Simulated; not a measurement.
## Cost against accuracy in the optics of Ba2PF (model structure)

Settings are changed, step by step, from a base run on Ba2PF (model structure). The cell was made here by substitution or stacking, whether or not such a phase is known. It was built so: All N replaced by P in the R-3m structure of Ba2NF. The cell given below was relaxed beforehand with the program.

Main program and level: unnamed code; DFT, PBE, plane-wave PAW, default files, scalar-relativistic, independent-particle optical response without local fields.

## Step 1: The structure

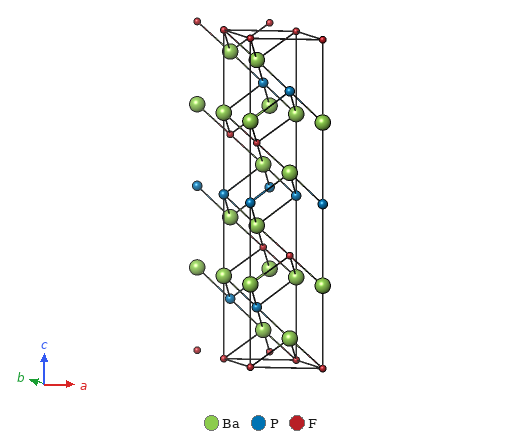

The cell as given, slightly off an axis (barium green, phosphorus blue, fluorine red). 1×2×1 cells are drawn. This picture shows the conventional cell, with its axes. Bonds to atoms that aren't drawn are left out. Some periodic images of atoms are drawn too.

## Step 2: Spectrum

With the density converged, the vertical transitions are summed over the zone.

input.yaml

```yaml
crystal:
  lattice:
    - [2.2549562619, 1.3018996048, 6.7984488785]
    - [-2.2549562619, 1.3018996048, 6.7984488785]
    - [0.0, -2.6037992097, 6.7984488785]
  atoms:
    - { symbol: Ba, position: [0.2518833611, 0.2518833611, 0.2518833611] }
    - { symbol: Ba, position: [0.7481166389, 0.7481166389, 0.7481166389] }
    - { symbol: P, position: [0.5, 0.5, 0.5] }
    - { symbol: F, position: [0.0, 0.0, 0.0] }
kpoints:
  mp_grid: { grid: [6, 6, 6] }
scf:
  occupations: { method: fixed }
hamiltonian:
  xc: pbe
  pseudopotentials: { kind: paw }
output:
  optics:
    e_range: [0, 40]
    de: 0.05
    sigma: 0.2
    nscf_kmesh: { grid: [8, 8, 8] }
    bands: auto
```

Command:

```
$ dft run input.yaml --threads 2 --pin off --max-ram 5120MiB --backend cpu --events-out ev --progress --plain --runs-dir out
```

Numbers of over 12 decimals in the logs are rounded to 6 here.

Log:

```text
[...]
Crystal: 4 atoms, lattice volume = 119.750 Å³
Basis set: ecut = 420 eV, 2345 PW (Γ), FFT grids on a1−a3, a2−a3, a3
Bands: 20, of which v1, the nominal top of the filled ones, is band 16 counted from 1 (15 counted from 0)
[...]
Space group: R-3m (ITA 166), of the structure as read, at distance tolerance 4.9e-5 Å
k-points: 32 of 216
[...]
preconditioner: auto → Resta (q_TF=auto, 2.190 Å⁻¹)  ε∞=3.7  [insulator: Δε(μ)=1.103 eV  Ē_g=10.455 eV  n_scr=22 (ndim 8)  ℏωp=17.3 eV  f_vac=0.000  ε∞_Penn≈3.7]
[...]
SCF 1 converged in 11 iterations: F = -13468.427653 eV  dr2 = 1.81e-12
[...]
SCF converged after 11 iterations
Free energy (F): -13468.427653 eV
[...]
Fermi energy:    6.868842 eV
[...]
(head of the table of spectra)
# eps_inf(xx yy zz) = 7.019935 7.019935 7.188775
# eps_inf_bands = all
# eps_inf_summed_bands(xx yy zz) = 6.999165 6.999165 7.167990
# eps_inf_completed(xx yy zz) = 7.019935 7.019935 7.188775
# k_sum = mesh_cells
# eps2_relative_error = 0.0012
# eps_inf_relative_error = 0.0037
# f_sum_n_eff(xx yy zz) = 26.903088 26.903088 26.932721 of n_electrons = 32.000000
# f_sum_n_eff_momentum_only(xx yy zz) = 24.825478 24.825478 24.778878
# n_bands = 81
# n_bands_set_by = photon_energy
# valid_up_to_ev = 26.906855
# evaluated_top_ev = 57.900000
# all_electron_strengths = true
# band_completion = completed
# lanczos_steps = 10
# wanted_up_to_ev = 25.500000
# change_inside_cells = 0.0004 (estimated)
```

Run time: 95 s. Hardware: 2 threads of Arm Neoverse V2, shared host; peak memory 1.9 GiB; 3.1 min of CPU time.

This step gave:

- electronic dielectric constant ε∞, mean over x, y and z (by symmetry where fewer were run): 7.076
- absorption onset, first axis (α over 10⁴ cm⁻¹, or the direct gap if that lies higher): 1.181 eV
- main peak of Im epsilon, first axis: 5.082 eV
- centre of weight of the strongest loss peak in the window: 22.90 eV
- photocurrent from vertical transitions in a film 500 nm thick on a perfect mirror (two passes), AM1.5G, no front reflection, all carriers collected: 40.67 mA/cm²
- least direct gap on the mesh: 1.181 eV
- bands summed: 81
- spectra valid up to: 26.91 eV
- program's estimate of the k-sum error in Im epsilon: 0.12 %
- electrons in the f-sum: 26.90

The Im ε has structure finer than the step of the table below, so its rows give means over 2 eV, whole bins alone (the curve runs from 0 to 26.1 eV). Peaks (eV: height): E ∥ x or y 2.5: 4.85, 5.1: 5.83, 16.6: 2.62; E ∥ z 3.3: 11.1, 4.7: 6.08, 6.5: 5.02, 15.6: 2.96.

Table of Im ε by photon energy; means over each step:

| photon energy (eV) | E ∥ x or y | E ∥ z |
| --- | --- | --- |
| 2 | 3.42 | 3.72 |
| 4 | 5.18 | 6.78 |
| 6 | 5.10 | 3.81 |
| 8 | 1.85 | 1.64 |
| 10 | 0.995 | 0.996 |
| 12 | 0.822 | 0.835 |
| 14 | 1.25 | 1.42 |
| 16 | 2.06 | 2.33 |
| 18 | 2.04 | 1.73 |
| 20 | 1.22 | 1.13 |
| 22 | 0.427 | 0.532 |
| 24 | 0.291 | 0.326 |

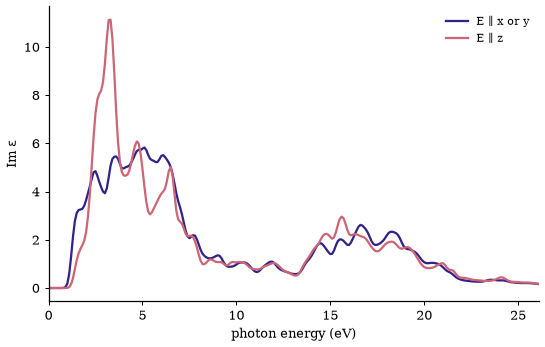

Im ε against photon energy.

## Step 3: Norm-conserving files

The geometry of step 2 again, with the potentials and the cutoff changed.

Another family of potentials for the same physics.

This step: DFT, PBE, plane waves, norm-conserving files, scalar-relativistic, independent-particle optical response without local fields.

Changes to input.yaml since step 2:

```diff
@@ -16,3 +16,3 @@
   xc: pbe
-  pseudopotentials: { kind: paw }
+  pseudopotentials: { kind: nc }
 output:
```

The cutoff isn't typed and follows the default for these files.

Log:

```text
[...]
Crystal: 4 atoms, lattice volume = 119.750 Å³
Basis set: ecut = 1320 eV, 13061 PW (Γ), FFT grids on a1−a3, a2−a3, a3
Bands: 20, of which v1, the nominal top of the filled ones, is band 16 counted from 1 (15 counted from 0)
[...]
k-points: 32 of 216
[...]
SCF 1 converged in 13 iterations: F = -2400.394256 eV  dr2 = 1.74e-8
[...]
SCF converged after 13 iterations
Free energy (F): -2400.394256 eV
[...]
Fermi energy:    6.915973 eV
[...]
(head of the table of spectra)
# eps_inf(xx yy zz) = 7.033362 7.033362 7.208350
# eps_inf_bands = all
# eps_inf_summed_bands(xx yy zz) = 7.013552 7.013552 7.188488
# eps_inf_completed(xx yy zz) = 7.033362 7.033362 7.208350
# k_sum = mesh_cells
# eps2_relative_error = 0.0011
# eps_inf_relative_error = 0.0037
# f_sum_n_eff(xx yy zz) = 27.414240 27.414240 27.449692 of n_electrons = 32.000000
# f_sum_n_eff_momentum_only(xx yy zz) = 25.971279 25.971279 25.933241
# n_bands = 81
# n_bands_set_by = photon_energy
# valid_up_to_ev = 26.923034
# evaluated_top_ev = 57.950000
# band_completion = completed
# lanczos_steps = 18
# wanted_up_to_ev = 25.800000
# change_inside_cells = 0.0004 (estimated)
```

Elapsed: 5.7 min, on 2 threads; peak memory 3.1 GiB; 11 min of CPU time.

This step gave:

- electronic dielectric constant ε∞, mean over x, y and z (by symmetry where fewer were run): 7.092
- absorption onset, first axis (α over 10⁴ cm⁻¹, or the direct gap if that lies higher): 1.182 eV
- main peak of Im epsilon, first axis: 5.084 eV
- centre of weight of the strongest loss peak in the window: 23.03 eV
- photocurrent from vertical transitions in a film 500 nm thick on a perfect mirror (two passes), AM1.5G, no front reflection, all carriers collected: 40.61 mA/cm²
- least direct gap on the mesh: 1.182 eV
- spectra valid up to: 26.92 eV
- program's estimate of the k-sum error in Im epsilon: 0.11 %
- electrons in the f-sum: 27.41

The Im ε, E ∥ x or y has structure finer than the step of the table below, so its rows give means over 1 eV, whole bins alone (the curve runs from 0 to 26.1 eV). Peaks (eV: height): base run 2.5: 4.85, 5.1: 5.83, 16.6: 2.62; norm-conserving files 2.5: 4.83, 5.1: 5.85, 16.6: 2.69.

The runs together, line E ∥ x or y. Table of Im ε, E ∥ x or y by photon energy; means over each step:

```
photon energy (eV)  base run  norm-conserving files
                 1     0.856                  0.849
                 2      3.83                   3.83
                 3      4.55                   4.53
                 4      5.16                   5.16
                 5      5.62                   5.63
                 6      5.32                   5.35
                 7      3.38                   3.42
                 8      1.76                   1.77
                 9      1.22                   1.19
                10     0.974                  0.965
                11     0.815                  0.819
                12     0.943                  0.952
                13     0.632                  0.630
                14      1.37                   1.39
                15      1.66                   1.70
                16      2.03                   2.07
                17      2.23                   2.30
                18      2.12                   2.19
                19      1.78                   1.85
                20      1.16                   1.21
                21     0.842                  0.872
                22     0.369                  0.372
                23     0.282                  0.287
                24     0.318                  0.329
                25     0.220                  0.227
```

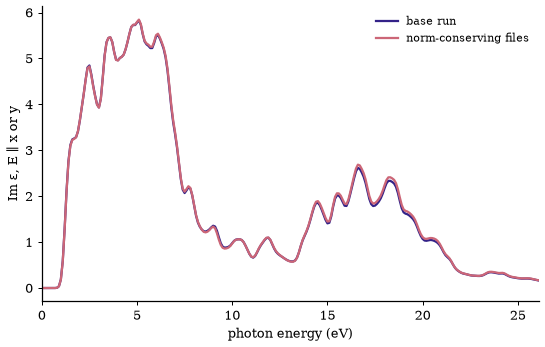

Im ε, E ∥ x or y against photon energy.

ε∞ goes from 7.08 to 7.09, the least direct gap stays at 1.18 eV, the onset stays at 1.18 eV and the main peak stays at 5.08 eV, at 3.6 times the base run's time.

## Step 4: A changed input

In this try the input is made faulty on purpose, to show what that does.

This step: DFT, PBE, plane-wave PAW, default files, scalar-relativistic, independent-particle optical response without local fields.

Changes to input.yaml since step 3:

```diff
@@ -14,5 +14,6 @@
   occupations: { method: fixed }
+  max_iter: 60
 hamiltonian:
   xc: pbe
-  pseudopotentials: { kind: nc }
+  pseudopotentials: { kind: paw }
 output:
@@ -21,3 +22,3 @@
     de: 0.05
-    sigma: 0.2
+    sigma: "0.1 nm"
     nscf_kmesh: { grid: [8, 8, 8] }
```

Log:

```text
Error: YAML parse error: error: line 23 column 12: expected [energy], got [length] (`nm`)
  --> <input>:23:12
   |
21 |     e_range: [0, 40]
22 |     de: 0.05
23 |     sigma: "0.1 nm"
   |            ^ expected [energy], got [length] (`nm`)
24 |     nscf_kmesh: { grid: [8, 8, 8] }
25 |     bands: auto
   |
```

It took 0.01 s on 2 threads; peak memory 0.1 GiB.

The run ended with an error.

The program's message: “Error: YAML parse error: error: line 23 column 12: expected [energy], got [length] (`nm`)”

The change that led to it: output.optics.sigma = "0.1 nm".

The cure is to go back to the base run's input.

## Step 5: Functional revpbe

The geometry of step 2 again, with the functional changed.

This step: DFT, revPBE, plane-wave PAW, default files, scalar-relativistic, independent-particle optical response without local fields.

Changes to input.yaml since step 4:

```diff
@@ -14,5 +14,4 @@
   occupations: { method: fixed }
-  max_iter: 60
 hamiltonian:
-  xc: pbe
+  xc: revpbe
   pseudopotentials: { kind: paw }
@@ -22,3 +21,3 @@
     de: 0.05
-    sigma: "0.1 nm"
+    sigma: 0.2
     nscf_kmesh: { grid: [8, 8, 8] }
```

Total energies of two functionals don't compare.

Log:

```text
[...]
Crystal: 4 atoms, lattice volume = 119.750 Å³
Basis set: ecut = 420 eV, 2345 PW (Γ), FFT grids on a1−a3, a2−a3, a3
Bands: 20, of which v1, the nominal top of the filled ones, is band 16 counted from 1 (15 counted from 0)
[...]
k-points: 32 of 216
[...]
SCF 1 converged in 11 iterations: F = -13485.986890 eV  dr2 = 2.38e-12
[...]
SCF converged after 11 iterations
Free energy (F): -13485.986890 eV
[...]
Fermi energy:    6.970451 eV
[...]
(head of the table of spectra)
# eps_inf(xx yy zz) = 6.719285 6.719285 6.836711
# eps_inf_bands = all
# eps_inf_summed_bands(xx yy zz) = 6.698479 6.698479 6.815901
# eps_inf_completed(xx yy zz) = 6.719285 6.719285 6.836711
# k_sum = mesh_cells
# eps2_relative_error = 0.0012
# eps_inf_relative_error = 0.0037
# f_sum_n_eff(xx yy zz) = 26.908254 26.908254 26.939234 of n_electrons = 32.000000
# f_sum_n_eff_momentum_only(xx yy zz) = 24.811728 24.811728 24.765311
# n_bands = 81
# n_bands_set_by = photon_energy
# valid_up_to_ev = 27.041211
# evaluated_top_ev = 58.000000
# all_electron_strengths = true
# band_completion = completed
# lanczos_steps = 10
# wanted_up_to_ev = 25.750000
# change_inside_cells = 0.0004 (estimated)
```

Run time: 100 s. Hardware: 2 threads; peak memory 1.9 GiB; 3.3 min of CPU time.

This step gave:

```
electronic dielectric constant ε∞, mean over x, y and z (by symmetry where fewer were run)                                                          : 6.758
absorption onset, first axis (α over 10⁴ cm⁻¹, or the direct gap if that lies higher)                                                               : 1.265 eV
main peak of Im epsilon, first axis                                                                                                                 : 5.186 eV
centre of weight of the strongest loss peak in the window                                                                                           : 22.99 eV
photocurrent from vertical transitions in a film 500 nm thick on a perfect mirror (two passes), AM1.5G, no front reflection, all carriers collected : 36.77 mA/cm²
least direct gap on the mesh                                                                                                                        : 1.265 eV
spectra valid up to                                                                                                                                 : 27.04 eV
program's estimate of the k-sum error in Im epsilon                                                                                                 : 0.12 %
electrons in the f-sum                                                                                                                              : 26.91
```

The Im ε, E ∥ x or y has structure finer than the step of the table below, so its rows give means over 1 eV, whole bins alone (the curve runs from 0 to 26.1 eV). Peaks (eV: height): base run 2.5: 4.85, 5.1: 5.83, 16.6: 2.62; functional revpbe 2.6: 4.63, 5.2: 5.90, 16.7: 2.67.

The runs together, line E ∥ x or y. Table of Im ε, E ∥ x or y by photon energy; means over each step:

```csv
photon energy (eV),base run,functional revpbe
1,0.856,0.569
2,3.83,3.41
3,4.55,4.42
4,5.16,5.13
5,5.62,5.70
6,5.32,5.31
7,3.38,3.35
8,1.76,1.80
9,1.22,1.23
10,0.974,0.956
11,0.815,0.819
12,0.943,0.955
13,0.632,0.601
14,1.37,1.18
15,1.66,1.63
16,2.03,1.99
17,2.23,2.36
18,2.12,2.11
19,1.78,1.83
20,1.16,1.19
21,0.842,0.865
22,0.369,0.389
23,0.282,0.283
24,0.318,0.330
25,0.220,0.227
```

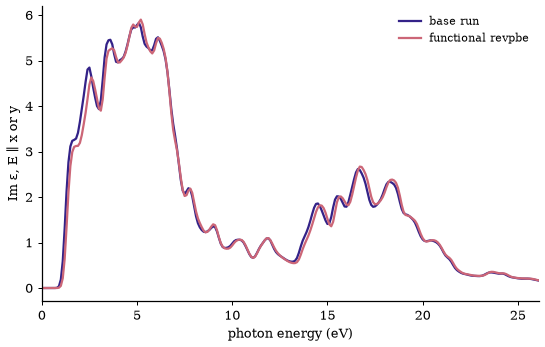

Im ε, E ∥ x or y against photon energy.

ε∞ goes from 7.08 to 6.76, the least direct gap goes from 1.18 to 1.26 eV, the onset goes from 1.18 to 1.26 eV and the main peak goes from 5.08 to 5.19 eV, at about the same cost.

[end of part 1 of 2]

[Logs are printed without paths, hosts, clocks, repeated set-up lines and the standing remarks that a program may print on its own settings, such as how far it seeks lower states.]

[Hosts, paths, dates, database ids (printed as entryN), source tags and the programs' standing remarks are cut or masked in the printed files.]
